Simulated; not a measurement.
**Al₁₆Si: a failed or faulty run and its cure**

System: Al₁₆Si (slab, 17 atoms in the cell).
Method of run 1: DFT, PBE, plane waves, PAW, PAW set soft_1, Ueff = 4 eV on Al f.

The structure derives from an entry of the Crystallography Open Database. The input holds or restrains some coordinates. Text and figures count atoms from 1; the logs count them from 0 in places.

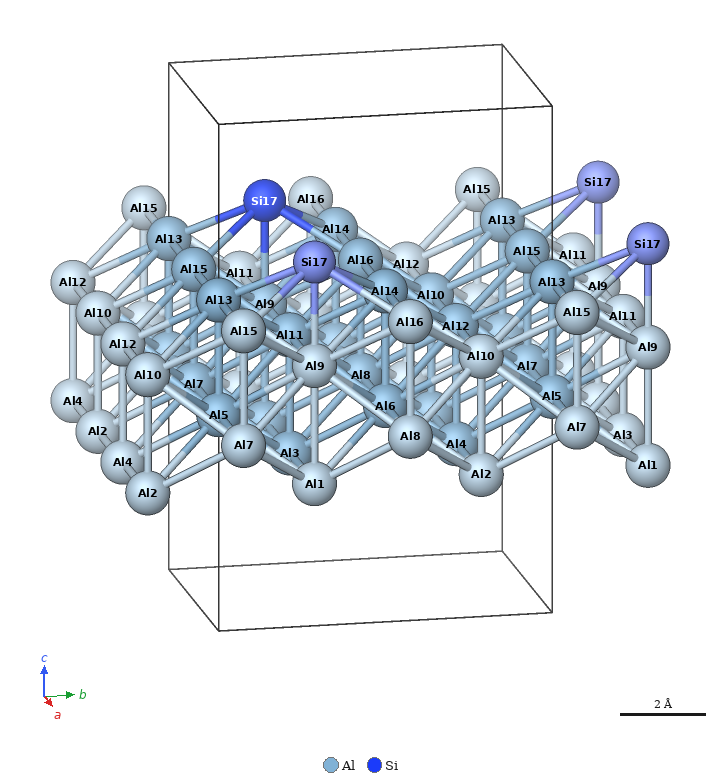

The starting structure (ball-and-stick view of the cell of the calculation, with the vacuum cut short, seen slightly off an axis; neighbours outside the cell are drawn fainter; atoms are numbered from 1 in the order of the input).

### Input file, run 1
```yaml
crystal:
  lattice:
    - [5.7135165838, 0.0, 0.0]
    - [0.0, 8.0801326416, 0.0]
    - [0.0, 0.0, 19.7432786844]
  atoms:
    - { symbol: Al, position: [0.25, 0.25, 0.2026005946] }
    - { symbol: Al, position: [0.25, 0.75, 0.2026005946] }
    - { symbol: Al, position: [0.75, 0.25, 0.2026005946] }
    - { symbol: Al, position: [0.75, 0.75, 0.2026005946] }
    - { symbol: Al, position: [0.0, 0.0, 0.2749482107] }
    - { symbol: Al, position: [0.0, 0.5, 0.2749482107] }
    - { symbol: Al, position: [0.5, 0.0, 0.2749482107] }
    - { symbol: Al, position: [0.5, 0.5, 0.2749482107] }
    - { symbol: Al, position: [0.25, 0.25, 0.349546641] }
    - { symbol: Al, position: [0.25, 0.75, 0.349546641] }
    - { symbol: Al, position: [0.75, 0.25, 0.349546641] }
    - { symbol: Al, position: [0.75, 0.75, 0.349546641] }
    - { symbol: Al, position: [0.0, 0.0, 0.4175232906] }
    - { symbol: Al, position: [0.0, 0.5, 0.4175232906] }
    - { symbol: Al, position: [0.5, 0.0, 0.4175232906] }
    - { symbol: Al, position: [0.5, 0.5, 0.4175232906] }
    - { symbol: Si, position: [0.25, 0.25, 0.4782562511] }
basis:
  ecutwfc: 420
kpoints:
  mp_grid: { grid: [5, 4, 1] }
hamiltonian:
  xc: pbe
  pseudopotentials: { kind: paw, paw: { folder: soft_1 } }
  hubbard: { sites: [{ species: Al, l: f, u_eff: 4.0 }] }
scf:
  occupations: { method: gaussian, width: 0.1 }
  max_iter: 100
output:
  forces: true
  eigenvalues: true
relax:
  adjacent_minimum: "off"
  f_tol: 0.025
  max_steps: 16
  constraints:
    - { sites: [0, 1, 2, 3, 4, 5, 6, 7, 8, 9, 10, 11, 12, 13, 14, 15] }
    - { sites: [16], fix: xy }
efield:
  axis: 3
  dipole_correction: true
  ramp_width: 0.04
```

Command:
```bash
dft run input.yaml --threads 2 --pin off --max-ram 6144MiB --backend cpu --events-out ev --progress --plain --runs-dir out
```

Hardware: 2 threads of Arm Neoverse N1, 98 GiB of memory available, shared host.

### Output (run 1)
```
Error: inconsistent input (hamiltonian.hubbard.sites[].l, hamiltonian.hubbard.sites[].shell): the file of Al doesn't list 4f, and it can't be added: PBE doesn't bind the shell 4f of the free atom, whose level lies at +1.02 eV. Type an atom or ion with it (hamiltonian.pseudopotentials.projection_atoms), take another file or name another shell
```

Question: What went wrong, and how is the input to be mended?

Answer: The input was spoiled on purpose: a U on a shell that isn't there (`hamiltonian.hubbard`). The program refused the input: “inconsistent input (hamiltonian.hubbard.sites[].l, hamiltonian.hubbard.sites[].shell): the file of Al doesn't list 4f, and it can't be added: PBE doesn't bind the shell 4f of the free atom, whose level lies at +1.02 eV …”

A run of the same system that converges differs from this input as follows (lines with − go, lines with + come):
```diff
-  hubbard: { sites: [{ species: Al, l: f, u_eff: 4.0 }] }
-  max_iter: 100
```

### Output, shortened to warnings, some set-up lines, iterations and results (run 2)
```
Basis set: ecut = 420 eV, 17897 PW (Γ), exchange–correlation on 80×120×270 points (8 copies of the dense FFT grid, shifted against one another)
Symmetry: 4 space group operations
k-points: 9 of 20
Initial density: superposition of atomic densities (neutral atoms: chi_scale 0, normalization atom)
[...]
SCF iter   1: F=—  HF=-9233.226925 eV  |F-HF|=—  |Δ(HF+E_count)|=         —  Δρ=1.69e-2  dr2=1.64e1  ethr=3.10e-3  p=-0.000 e·Å  D=-3.61e-8 V/Å  ΔV_dip=0.00 eV  …
SCF iter   2: F=—  HF=-9230.609450 eV  |F-HF|=—  |Δ(HF+E_count)|=    2.62e0  Δρ=9.58e-3  dr2=3.21e0  ethr=3.10e-3  p=-0.122 e·Å  D=-2.42e-2 V/Å  ΔV_dip=0.48 eV  …
SCF iter   3: F=—  HF=-9230.214794 eV  |F-HF|=—  |Δ(HF+E_count)|=   3.95e-1  Δρ=1.72e-3  dr2=1.20e-1  ethr=3.10e-3  p=-0.078 e·Å  D=-1.55e-2 V/Å  ΔV_dip=0.31 eV  …
SCF iter   4: F=—  HF=-9230.197106 eV  |F-HF|=—  |Δ(HF+E_count)|=   1.77e-2  Δρ=5.26e-4  dr2=8.16e-3  ethr=2.31e-4  p=-0.075 e·Å  D=-1.49e-2 V/Å  ΔV_dip=0.29 eV  …
SCF iter   5: F=—  HF=-9230.196524 eV  |F-HF|=—  |Δ(HF+E_count)|=   5.82e-4  Δρ=1.86e-4  dr2=1.01e-3  ethr=1.57e-5  p=-0.080 e·Å  D=-1.59e-2 V/Å  ΔV_dip=0.31 eV  …
[... 11 lines ...]
SCF iter   2: F=—  HF=-9230.206761 eV  |F-HF|=—  |Δ(HF+E_count)|=   8.41e-5  Δρ=2.31e-5  dr2=1.31e-5  ethr=1.22e-7  p=-0.082 e·Å  D=-1.62e-2 V/Å  ΔV_dip=0.32 eV  …
SCF iter   3: F=—  HF=-9230.206761 eV  |F-HF|=—  |Δ(HF+E_count)|=   3.54e-8  Δρ=6.15e-6  dr2=1.41e-6  ethr=2.52e-8  p=-0.082 e·Å  D=-1.62e-2 V/Å  ΔV_dip=0.32 eV  …
SCF iter   4: F=-9230.206761 eV  HF=-9230.206761 eV  |F-HF|=1.38e-8  |Δ(HF+E_count)|=   6.70e-8  Δρ=1.57e-6  dr2=6.14e-8  ethr=1.92e-10  p=-0.082 e·Å  D=-1.62e-2 V/Å  …
SCF 3 converged in 4 iterations: F = -9230.206761 eV  dr2 = 6.14e-8
relax step   3: F+E_penalty+E_count = -9230.20676113 eV  Δ(F+E_penalty+E_count) = -4.514e-5 eV  max|allowed force component| = 4.377e-4 eV/Å  Δτ_max = 0.0036 Å  (4 SCF iters, …
SCF converged after 4 iterations
Free energy (F): -9230.206761 eV
Harris-Foulkes:  -9230.206761 eV  (|F-HF|=1.38e-8)
Internal energy: -9230.170606 eV  (E = F + TS)
E sigma→0 (E₀):  -9230.188684 eV
Entropy (-TS):   -0.036155 eV (-2.127 meV/atom)
Fermi energy:    -0.464784 eV
Dipole field:    D = -0.016283 V/Å  (p = -0.082018 e·Å, saw-weighted, corrected)
Work function:   Φ+ = 4.4467 eV   Φ− = 4.1252 eV
Levels:          The Fermi level and band energies are counted from a zero that moves with the ramp; work functions are not
--- Per-component energies (eV) ---
  E_band       = -231.478566
  E_kinetic    = 373.892370
  E_local      = -7911.530667  (includes V_loc(G=0)·N_el)
  E_nonlocal   = 185.140892
  E_hartree    = 3835.407767
  E_xc         = -643.709999
  E_vxc        = -493.008630  (∫ρ·V_xc dr)
  E_paw        = -8020.779947  (= ΣΔE_a)
  E_vpaw       = -56.508683  (= ΣTr[D̂ρ^β])
  E_aug_tail   = 0.000010  (compensation charges beyond the density's cutoff)
  E_efield     = 0.000668  (sawtooth field / dipole correction)
  E_vefield    = -0.276803  (∫n·V_field dr)
  E_ewald      = 2951.408301
  E_smearing   = -0.036155  (= −TS)
  E_closure    = 0.000000  (closes the sum)
  Σ components = -9230.206761   (vs F -9230.206761, Δ=0.00e0)
--- Forces (eV/Å), atoms counted from 1 ---
  atom   1  Al     0.00000000     0.00000000     0.21689342
  atom   2  Al     0.00000000     0.00000000     0.25533954
  atom   3  Al     0.00000000     0.00000000     0.15668231
  atom   4  Al     0.00000000     0.00000000     0.21169799
  atom   5  Al    -0.04355878     0.02469361    -0.18691703
  atom   6  Al    -0.04355878    -0.02469361    -0.18691703
  atom   7  Al     0.04355878     0.02469361    -0.18691703
  atom   8  Al     0.04355878    -0.02469361    -0.18691703
  atom   9  Al     0.00000000     0.00000000    -0.85346975
  atom  10  Al     0.00000000     0.00000000     0.25819111
  atom  11  Al     0.00000000     0.00000000    -0.33488733
  atom  12  Al     0.00000000     0.00000000     0.09279039
  atom  13  Al    -0.22019893     0.06714811     0.18602312
  atom  14  Al    -0.22019893    -0.06714811     0.18602312
  atom  15  Al     0.22019893     0.06714811     0.18602312
  atom  16  Al     0.22019893    -0.06714811     0.18602312
  atom  17  Si     0.00000000     0.00000000     0.00043766
  max |Σ_I F_I| component: 9.97e-5 eV/Å
--- Relaxed structure (3 steps of the walk, 3 accepted, 0 SCFs on fresh bases) ---
  F+E_penalty+E_count = -9230.20676113 eV   max|allowed force component| = 4.377e-4 eV/Å
  atoms:
    - { symbol: Al, position: [0.25, 0.25, 0.20260059459999996] }
    - { symbol: Al, position: [0.25, 0.7499999999999999, 0.20260059459999996] }
    - { symbol: Al, position: [0.75, 0.25, 0.20260059459999996] }
[...]
```

### The two runs side by side

| quantity | run 1 | run 2 |
| --- | --- | --- |
| outcome | refused | converged |
| free energy per atom (eV) | – | −542.9533 |
| gap on the mesh (eV) | – | 0.00 |
| work function (eV) | – | 4.45 |
| largest force (eV/Å) | – | 0.853 |
| SCF iterations | – | 15 |
| irreducible k-points | – | 9 |
